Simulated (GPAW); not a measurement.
# The band structure of SnO

Romarchite (SnO) in the tetragonal space group P4/nmm, with a = 3.799 Å and c = 4.841 Å. The plot shows bands computed with LDA in GPAW (a plane-wave cutoff of 600 eV). Dots are the computed points. Zero is the top of the valence band.

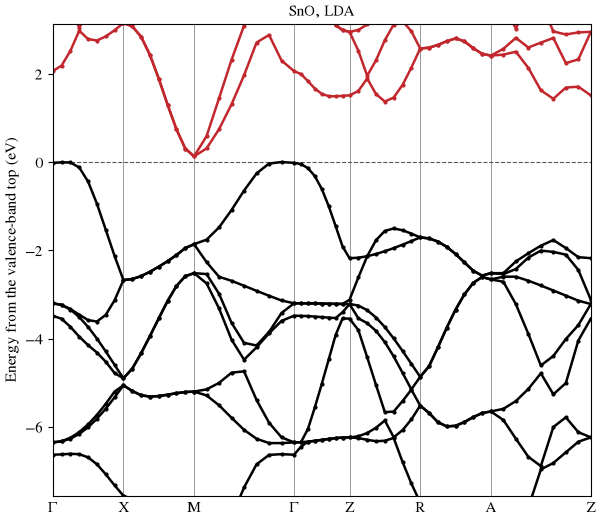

On the lines shown, the highest filled state is between Γ and M (about 12 % of the way from Γ), the lowest empty one at M. That makes an indirect gap of 0.13 eV. Vertical transitions start at 1.97 eV, between Γ and Z (about 25 % of the way from Γ). Another maximum, between Γ and X (about 12 % of the way from Γ), lies only 7 meV lower. Spin–orbit coupling is left out; with Sn in the crystal it would split and shift some of these bands, gaps included.

Measured cost of this study's runs, whether or not they are used above (GPAW, LDA, SnO, 4 atoms, cutoff 600 eV), all on 8 MPI ranks of Intel Xeon Platinum 8259CL at 2.50GHz (Skylake/Cascade Lake), shared host:

| run | k-mesh | wall time |
| --- | --- | --- |
| SCF | 6×6×6 | 12 s |
| bands | – | 14 s |

Each time is that of one step. Some steps read the files of earlier runs, which need not all be listed here.
